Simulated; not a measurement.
**Run report: TlCu2S2, single-point calculation**

TlCu2S2 (I4/mmm, 5 atoms in the cell), computed with DFT PBEsol, scalar-relativistic, plane waves, PAW, spin-polarised.

The structure derives from an entry of the Crystallography Open Database. Figures and captions count atoms from 1; the log counts them from 0 in places.

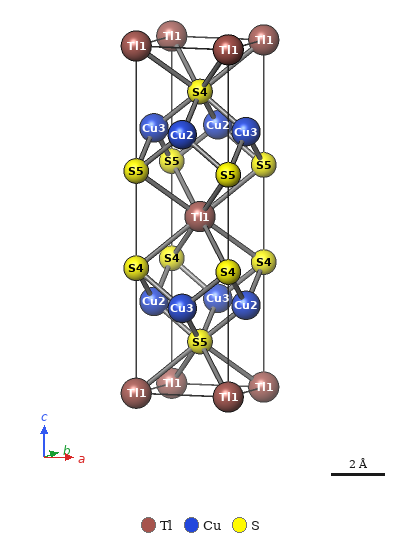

*The input geometry (ball-and-stick view of the cell 2 times as large as that of the calculation, set on its symmetry axes, seen slightly off an axis; atoms are numbered from 1 in the order of the input). An atom can appear more than once, as a periodic image.*

Results in brief

```csv
quantity,value
outcome,converged
space group (tolerance 0.01 Å),I4/mmm (139)
electrons treated,63
free energy,−26244.2685 eV
Fermi energy,9.292 eV
gap on the k-point mesh,none (metallic)
net moment of the cell,0.00 μB
integrated absolute moment,0.00 μB
pressure,−4.82 GPa
largest force (length of the vector),0.971 eV/Å
hardware,"1 thread of Arm Neoverse V2, 24 GiB of memory available, shared host"
wall time,23 s
peak memory,0.47 GiB
```

Notes

Warnings of the run: some starting moments were not kept. Spin–orbit coupling is left out, which matters for Tl.

The input
```yaml
crystal:
  lattice:
    - [-1.88855, 1.88855, 6.68955]
    - [1.88855, -1.88855, 6.68955]
    - [1.88855, 1.88855, -6.68955]
  atoms:
    - { symbol: Tl, position: [0.0, 0.0, 0.0] }
    - { symbol: Cu, position: [0.75, 0.25, 0.5], spin: 1.0 }
    - { symbol: Cu, position: [0.25, 0.75, 0.5], spin: 1.0 }
    - { symbol: S, position: [0.36, 0.36, 0.0] }
    - { symbol: S, position: [0.64, 0.64, 0.0] }
basis:
  ecutwfc: 420
kpoints:
  mp_grid: { grid: [6, 6, 6] }
hamiltonian:
  xc: pbesol
scf:
  occupations: { method: gaussian, width: 0.1 }
  lower_state_search: "off"
output:
  forces: true
  stress: true
  eigenvalues: true
  populations: true
magnetization:
  spin_polarized: true
```

Run as:
```bash
dft run input.yaml --threads 1 --pin off --max-ram 2560MiB --backend cpu --events-out ev --progress --plain --runs-dir out
```

Log
```
basis.fft_grid_basis auto: the FFT boxes are laid along the combinations [[1, 0, 1], [0, 1, 1], [0, 0, 1]] of the cell's own vectors, 3.777, 3.777 and 7.203 Å long. The dense box has 27×27×50 points. Along the cell's own vectors, as sized, it would have 50×50×50, 3.43 times as many. Of the 16 symmetry operations that the crystal satisfies within crystal.symmetry.tolerance (time reversal apart; of a slab, those that keep its plane) the dense box along the cell's own vectors carries 16, and the one as laid loses 12 of those. basis.fft_grid_basis: typed keeps the cell's own vectors: state it where this run's energies or levels are differenced outside the engine with another run's, or held beside a run that keeps those vectors.
Engine: dft, aarch64-unknown-linux-gnu
Pseudopotentials: kind: paw
Pseudopotential: Tl, paw, valence charge 13, recommended cutoff 420 eV (normal), Tl.paw
Pseudopotential: Cu, paw, valence charge 19, recommended cutoff 420 eV (normal), Cu.paw
Pseudopotential: S, paw, valence charge 6, recommended cutoff 420 eV (normal), S.paw
Functional definition: PBEsol
  exchange = pbesol_x
  correlation = pbesol_c
Crystal: 5 atoms, lattice volume = 95.436 Å³
Basis set: ecut = 420 eV, 1827 PW (Γ), FFT grids on a1+a3, a2+a3, a3, exchange–correlation on 54×54×100 points (8 copies of the dense FFT grid, shifted against one another)
Bands: 39, of which v1, the nominal top of the filled ones, is band 32 counted from 1 (31 counted from 0)
Symmetry: 16 space group operations
Space group: I4/mmm (ITA 139), of the structure as read, at distance tolerance 4.6e-5 Å
Magnetic group: BNS 139.531 (UNI 1191), of the structure as read, at distance tolerance 4.6e-5 Å
k-points: 30 of 216
Non-local potential: Tl, projectors of the file, l = 0: 2, l = 1: 2, l = 2: 2, l = 3: 1
Non-local potential: Cu, projectors of the file, l = 0: 3, l = 1: 2, l = 2: 3, l = 3: 1
Non-local potential: S, projectors of the file, l = 0: 2, l = 1: 2, l = 2: 2
PAW form: soft (Blöchl's): semilocal exchange-correlation on the pseudo side does not see the compensation charge
PAW frozen core: Tl, regenerated for the run's functional, and the local potential with it (the file was generated under x = pbe(κ = 0.804, μ = 0.2195149727645171), c = pbe(β = 0.06672455060314922))
PAW frozen core: Cu, regenerated for the run's functional, and the local potential with it (the file was generated under x = pbe(κ = 0.804, μ = 0.2195149727645171), c = pbe(β = 0.06672455060314922))
PAW frozen core: S, regenerated for the run's functional, and the local potential with it (the file was generated under x = pbe(κ = 0.804, μ = 0.2195149727645171), c = pbe(β = 0.06672455060314922))
PAW one-centre angular grid: Tl, 590 points (default); XC on 64 Gauss nodes
PAW one-centre angular grid: Cu, 590 points (default); XC on 64 Gauss nodes
PAW one-centre angular grid: S, 110 points (default); XC on 64 Gauss nodes
Initial density: superposition of atomic densities (chi_scale 0.1, normalization cell, long waves kept (reshape's long-wave potential 0.21 eV rms))
Starting moments: Σ|m| = 2 μB on 2 of 5 sites
Initial wavefunctions: pseudopotential atomic-orbital guess
Functional: x = pbesol(κ = 0.804, μ = 0.12345679012345678), c = pbesol(β = 0.046)
SCF iter   1: F=—  HF=-26247.743949 eV  |F-HF|=—  |Δ(HF+E_count)|=         —  Δρ=1.22e-1 (↑1.22e-1 ↓9.08e-2)  dr2=4.57e1  dr2_m=2.45e-1  M=1.301 μB ∫|m|=1.646 μB  β_m=0.30  ethr=3.10e-3  ⟨swp⟩=6.2  Hψ=8760  notcnv=0
preconditioner: auto → Kerker (q_TF=auto, 2.546 Å⁻¹)  [metal: Δε(μ)=0.015 eV  Ē_g=9.556 eV  σ=0.100 eV  W_gap=0.08  n_scr=32 (ndim 8)  ℏωp=26.1 eV  f_vac=0.000  D(μ)=5.08/eV (n_scr^D=50)]
spin=Collinear: Kerker preconditioning applied to the charge; magnetization (m = ρ↑ − ρ↓) channel mixes plain (no charge-response kernel on spin).
SCF iter   2: F=—  HF=-26245.607533 eV  |F-HF|=—  |Δ(HF+E_count)|=    2.14e0  Δρ=8.86e-2 (↑2.52e-2 ↓8.86e-2)  dr2=2.73e0  dr2_m=2.39e0  M=0.516 μB ∫|m|=0.589 μB  β_m=0.30  ethr=3.10e-3  ⟨swp⟩=3.0  Hψ=6140  notcnv=0  defer=83
SCF iter   3: F=—  HF=-26244.482693 eV  |F-HF|=—  |Δ(HF+E_count)|=    1.12e0  Δρ=3.84e-2 (↑3.84e-2 ↓2.38e-2)  dr2=1.58e0  dr2_m=7.65e-1  M=0.706 μB ∫|m|=0.785 μB  β_m=0.30  ethr=3.10e-3  ⟨swp⟩=2.1  Hψ=4927  notcnv=0  defer=95
SCF iter   4: F=—  HF=-26244.227308 eV  |F-HF|=—  |Δ(HF+E_count)|=   2.55e-1  Δρ=3.23e-2 (↑3.23e-2 ↓1.78e-2)  dr2=4.73e-1  dr2_m=5.40e-1  M=0.608 μB ∫|m|=0.677 μB  β_m=0.30  ethr=2.51e-3  ⟨swp⟩=2.2  Hψ=3830  notcnv=0  defer=91
SCF iter   5: F=—  HF=-26244.203840 eV  |F-HF|=—  |Δ(HF+E_count)|=   2.35e-2  Δρ=2.39e-2 (↑2.08e-2 ↓2.39e-2)  dr2=7.27e-2  dr2_m=4.30e-1  M=0.471 μB ∫|m|=0.534 μB  β_m=0.30  ethr=7.51e-4  ⟨swp⟩=2.0  Hψ=2860  notcnv=0  defer=91
Mixer restart at iter 5: flushing history
spin-set hold released at iteration 5 (site moments contracting): the magnetisation degrees of freedom join the quasi-Newton model from the next iteration; the mixer history was flushed
SCF iter   6: F=—  HF=-26244.232005 eV  |F-HF|=—  |Δ(HF+E_count)|=   2.82e-2  Δρ=2.30e-2 (↑1.36e-2 ↓2.30e-2)  dr2=8.25e-2  dr2_m=2.87e-1  M=0.389 μB ∫|m|=0.446 μB  β_m=0.65  ethr=1.15e-4  ⟨swp⟩=1.6  Hψ=3147  notcnv=0  defer=90
SCF iter   7: F=—  HF=-26244.429396 eV  |F-HF|=—  |Δ(HF+E_count)|=   1.97e-1  Δρ=2.01e-2 (↑2.01e-2 ↓1.45e-2)  dr2=7.68e-1  dr2_m=7.78e-3  M=0.201 μB ∫|m|=0.233 μB  β_m=0.49  ethr=1.15e-4  ⟨swp⟩=2.2  Hψ=4535  notcnv=0  defer=90
SCF iter   8: F=—  HF=-26244.264508 eV  |F-HF|=—  |Δ(HF+E_count)|=   1.65e-1  Δρ=1.99e-3 (↑1.60e-3 ↓1.99e-3)  dr2=8.08e-3  dr2_m=1.01e-3  M=0.086 μB ∫|m|=0.112 μB  β_m=0.74  ethr=1.15e-4  ⟨swp⟩=2.0  Hψ=5071  notcnv=0  defer=92
SCF iter   9: F=—  HF=-26244.269007 eV  |F-HF|=—  |Δ(HF+E_count)|=   4.50e-3  Δρ=2.30e-3 (↑2.30e-3 ↓1.13e-3)  dr2=9.28e-3  dr2_m=6.29e-4  M=0.061 μB ∫|m|=0.075 μB  β_m=0.87  ethr=1.28e-5  ⟨swp⟩=2.0  Hψ=3091  notcnv=0  defer=92
SCF iter  10: F=—  HF=-26244.268639 eV  |F-HF|=—  |Δ(HF+E_count)|=   3.68e-4  Δρ=5.92e-4 (↑5.57e-4 ↓5.92e-4)  dr2=1.38e-3  dr2_m=2.39e-6  M=0.003 μB ∫|m|=0.004 μB  β_m=0.78  ethr=1.28e-5  ⟨swp⟩=2.3  Hψ=2912  notcnv=0  defer=92
SCF iter  11: F=—  HF=-26244.268515 eV  |F-HF|=—  |Δ(HF+E_count)|=   1.24e-4  Δρ=1.28e-4 (↑1.28e-4 ↓8.32e-5)  dr2=8.55e-5  dr2_m=3.56e-6  M=0.003 μB ∫|m|=0.004 μB  β_m=0.89  ethr=2.19e-6  ⟨swp⟩=2.0  Hψ=2950  notcnv=0  defer=92
SCF iter  12: F=—  HF=-26244.268513 eV  |F-HF|=—  |Δ(HF+E_count)|=   1.68e-6  Δρ=7.80e-5 (↑7.80e-5 ↓2.91e-5)  dr2=1.80e-5  dr2_m=1.20e-6  M=0.001 μB ∫|m|=0.001 μB  β_m=0.88  ethr=1.36e-7  ⟨swp⟩=2.2  Hψ=3196  notcnv=0  defer=92
SCF iter  13: F=—  HF=-26244.268512 eV  |F-HF|=—  |Δ(HF+E_count)|=   1.63e-6  Δρ=3.12e-5 (↑1.61e-5 ↓3.12e-5)  dr2=1.39e-6  dr2_m=3.20e-7  M=-0.001 μB ∫|m|=0.002 μB  β_m=0.94  ethr=2.86e-8  ⟨swp⟩=2.0  Hψ=3134  notcnv=0  defer=92
iter 14 did not close the SCF: its close was put off for a magnetic moment that had not settled (scf_convergence_deferred on its scf_iter line)
SCF iter  14: F=-26244.268512 eV  HF=-26244.268512 eV  |F-HF|=2.53e-9  |Δ(HF+E_count)|=   1.95e-7  Δρ=9.96e-6 (↑8.05e-6 ↓9.96e-6)  dr2=1.63e-8  dr2_m=6.96e-8  M=-0.000 μB ∫|m|=0.001 μB  β_m=0.97  ethr=1.59e-10  ⟨swp⟩=9.0  Hψ=10890  notcnv=0
iter 15 did not close the SCF: its close was put off for a magnetic moment that had not settled (scf_convergence_deferred on its scf_iter line)
SCF iter  15: F=-26244.268512 eV  HF=-26244.268512 eV  |F-HF|=3.27e-11  |Δ(HF+E_count)|=   3.13e-8  Δρ=7.27e-7 (↑7.27e-7 ↓5.49e-7)  dr2=1.17e-9  dr2_m=1.68e-10  M=-0.000 μB ∫|m|=0.000 μB  β_m=0.99  ethr=2.59e-11  ⟨swp⟩=1.5  Hψ=6950  notcnv=0
SCF iter  16: F=-26244.268512 eV  HF=-26244.268512 eV  |F-HF|=6.18e-11  |Δ(HF+E_count)|=  3.13e-10  Δρ=2.62e-7 (↑2.43e-7 ↓2.62e-7)  dr2=1.82e-10  dr2_m=2.16e-11  M=-0.000 μB ∫|m|=0.000 μB  ethr=1.85e-12  ⟨swp⟩=1.0  Hψ=6066  notcnv=0
WARN: the starting moments were not kept: the SCF closed with an absolute magnetisation of 1.2e-5 μB, where they sum to 2 μB in size (2 sites). That is at most 0.1 of that sum. Measured as dr2_m measures the in/out step, that magnetisation stands 4.6e-11 eV from none, at or under the dr2_threshold of 1.0e-7 eV: it is no larger than a step whose dr2_m would equal this threshold. The system may hold no moment; this SCF shows only that its start led to no more than that. To try another start: raise the starting moments (crystal.atoms[].spin, magnetization.per_species, magnetization.initial_magnetization, or on a non-collinear deck that types none of these the spinor_matrix: blocks that start its atoms; where the total moment is fixed, keep their sum and leave initial_magnetization as it is; typed ones take the place of any that the run laid by itself, positive ones on a crystal's lanthanoids without a Hubbard term where scf.initial_density.shell_occupations: [] is typed) or, if the notice of its spin-set hold's release reads "site moments contracting" or "site moments show no strong build", lengthen the hold (scf.mixing.spin_hold: { on: { confirm: 4 } }). Each may lead to a state that holds a moment. A second SCF, from the converged charge density, with the starting moments and any scf.initial_density.shell_occupations laid on it anew, would have followed, and was not run: the deck does not ask for one (magnetization.retry_lost_moments is false, the default). To let it run, set magnetization.retry_lost_moments: true and run the deck again, where that key's refused combinations let it; where memory then withholds it, that run's warning says so.
SCF 1 converged in 16 iterations: F = -26244.268512 eV  dr2 = 1.82e-10
  greatest PAW one-centre occupation: 1.000 electrons in one spin orbital (limit 2), on the Cu atom at site 2 (counted from 0), in its partial waves of l = 0
```

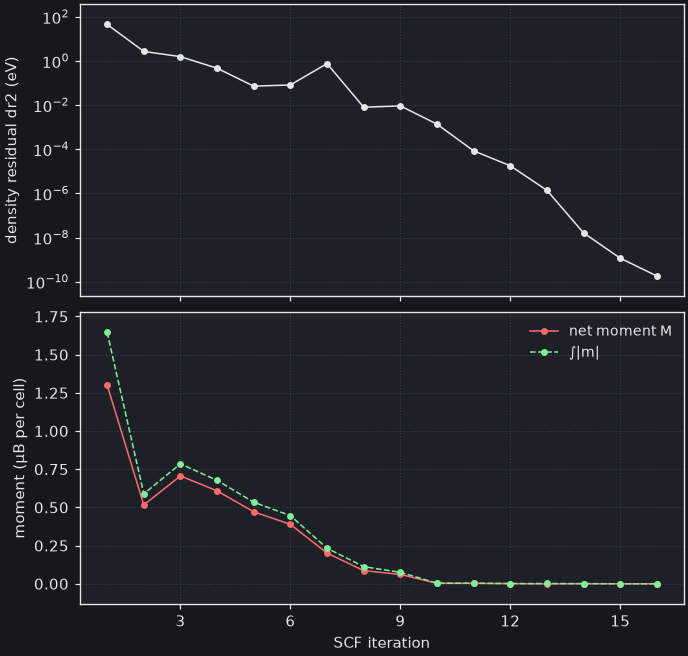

*Convergence of the self-consistent field: density residual dr2 and magnetic moment against the SCF iteration.*

The residual comes down, with one marked jump up, by a factor of about 9, at step 7. The net moment goes from 1.3 to 0.0 μB per cell, and ∫|m| falls to zero.

```
SCF converged after 16 iterations
Magnetization: -0.0000 μB (31.5000 up, 31.5000 down)
Absolute magnetization: 0.0000 μB (∫|ρ↑−ρ↓|, with the PAW one-centre terms)
Spin contamination: 0.0000 ħ² per cell (⟨S²⟩ above its minimum at these occupations)
Per-site moments (μB) at R_I (Å): [(-3.195161533189287e-7, 1.3456385057011715), (-2.293188377450569e-6, 0.9876360393001081), (-2.293188378001444e-6, 0.9876360393001081), (-2.5903480655379334e-6, 0.9876360393001081), (-2.5903480653644844e-6, 0.9876360393001082)]
Free energy (F): -26244.268512 eV
Harris-Foulkes:  -26244.268512 eV  (|F-HF|=6.18e-11)
Internal energy: -26244.249830 eV  (E = F + TS)
E sigma→0 (E₀):  -26244.259171 eV
Entropy (-TS):   -0.018682 eV (-3.736 meV/atom)
Fermi energy:    9.292412 eV
--- Per-component energies (eV) ---
  E_band       = -945.139471
  E_kinetic    = 1141.604535
  E_local      = -13835.252924  (includes V_loc(G=0)·N_el)
  E_nonlocal   = 1170.615725
  E_hartree    = 6158.269933
  E_xc         = -596.508441
  E_vxc        = -544.141387  (∫ρ·V_xc dr)
  E_paw        = -14444.880371  (= ΣΔE_a)
  E_vpaw       = -1194.505603  (= ΣTr[D̂ρ^β])
  E_aug_tail   = 0.000610  (compensation charges beyond the density's cutoff)
  E_ewald      = -5838.673465
  E_core_change = 0.574568  (= ΣΔE_core)
  E_smearing   = -0.018682  (= −TS)
  E_closure    = 0.000000  (closes the sum)
  Σ components = -26244.268512   (vs F -26244.268512, Δ=0.00e0)
--- Forces (eV/Å), atoms counted from 1 ---
  atom   1  Tl     0.00000000    -0.00000000     0.00000000
  atom   2  Cu     0.00000000     0.00000000     0.00000000
  atom   3  Cu     0.00000000     0.00000000     0.00000000
  atom   4  S     -0.00000000     0.00000000    -0.97102108
  atom   5  S      0.00000000     0.00000000     0.97102108
  max |Σ_I F_I| component: 1.11e-16 eV/Å
--- Stress (GPa, compression-positive) ---
       -4.898619       0.000000       0.000000
        0.000000      -4.898619      -0.000000
       -0.000000       0.000000      -4.653315
  P = ⅓ Tr σ = -4.8169 GPa (-48.169 kbar)
--- Band table (eV; the first three rows and the last of 60) ---
  k-point 0 ↑: bands = ["-102.5035", "-102.4986", "-60.0850", "-60.0791", "-60.0337", "-60.0337", "-60.0023", "-60.0023", "-4.3426", "-3.3640", "-1.6439", "-1.5332", "-1.4157", "-1.4157", "-1.3670", "2.2886", "4.8794", "5.2496", "5.2496", "5.5510", "6.0698", "6.1714", "6.1714", "7.1678", "7.3443", "7.6380", "7.9770", "7.9770", "8.0635", "9.0096", "9.2816", "9.2816", "11.5008", "13.5524", "13.7947", "14.5800", "15.4201", "15.4201", "16.0366"]
  k-point 1 ↑: bands = ["-102.5029", "-102.4992", "-60.0843", "-60.0798", "-60.0345", "-60.0252", "-60.0110", "-60.0016", "-4.0617", "-3.3121", "-1.5609", "-1.4880", "-1.4433", "-1.4111", "-1.3684", "2.7489", "4.2800", "4.9861", "5.2942", "5.5032", "5.9772", "6.0920", "6.2818", "7.0800", "7.1299", "7.3178", "7.4285", "7.4673", "8.3126", "8.5861", "9.0672", "9.8293", "12.5222", "12.8718", "13.9894", "14.5343", "14.8432", "15.3665", "16.2645"]
  k-point 2 ↑: bands = ["-102.5016", "-102.5004", "-60.0828", "-60.0813", "-60.0361", "-60.0283", "-60.0081", "-60.0003", "-3.4974", "-3.1453", "-1.5007", "-1.4643", "-1.4130", "-1.4029", "-1.3776", "3.3605", "4.4084", "4.5182", "5.2591", "5.3888", "5.9536", "5.9863", "6.6620", "6.6923", "6.7540", "6.8137", "7.2380", "7.3186", "7.6874", "8.3230", "8.4387", "8.6137", "12.4998", "12.7978", "12.9652", "13.6182", "14.5485", "15.0336", "15.8799"]
  k-point 29 ↓: bands = ["-102.5035", "-102.4986", "-60.0851", "-60.0791", "-60.0337", "-60.0337", "-60.0023", "-60.0023", "-4.1452", "-3.6472", "-1.6442", "-1.5244", "-1.4159", "-1.4159", "-1.3670", "2.7381", "4.1293", "5.3360", "5.3360", "6.0427", "6.0427", "6.0696", "6.1260", "7.1696", "7.3665", "7.6380", "7.8482", "7.8482", "8.0635", "9.0096", "9.6431", "9.6431", "10.6607", "13.6809", "13.8074", "14.1332", "14.1332", "14.8797", "16.2674"]
--- Löwdin populations: 5 sites ---
  site symbol       q [e]    m [muB]
     0     Tl     12.8814    -0.0000
     1     Cu     18.3571    -0.0000
     2     Cu     18.3571    -0.0000
     3      S      6.5011    -0.0000
     4      S      6.5011    -0.0000
  spilling = 0.006383 (of n_electrons = 63.000000)
```

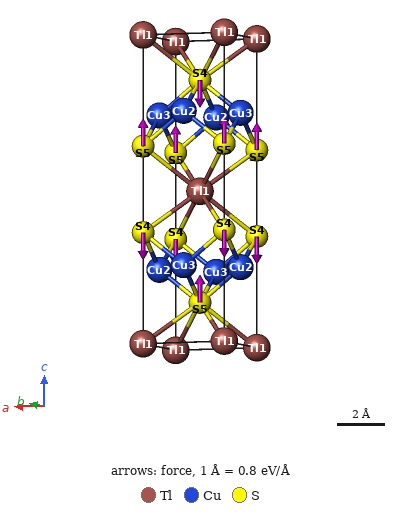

*Forces on the atoms as pink arrows (ball-and-stick view of the cell 2 times as large as that of the calculation, set on its symmetry axes, seen at an oblique angle; atoms are numbered from 1 in the order of the input).*

The largest act on S4, S5 (0.97 eV/Å). The geometry is not a stationary point of this energy.

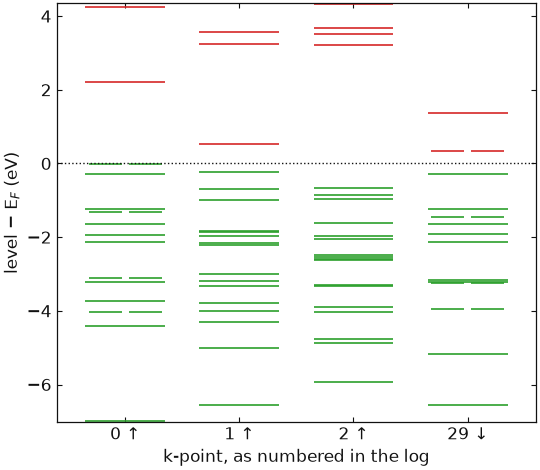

*Kohn–Sham levels near the Fermi level (dotted) at the few k-points that the log prints; levels within 0.02 eV of each other stand side by side.*

The system is metallic on the full mesh.
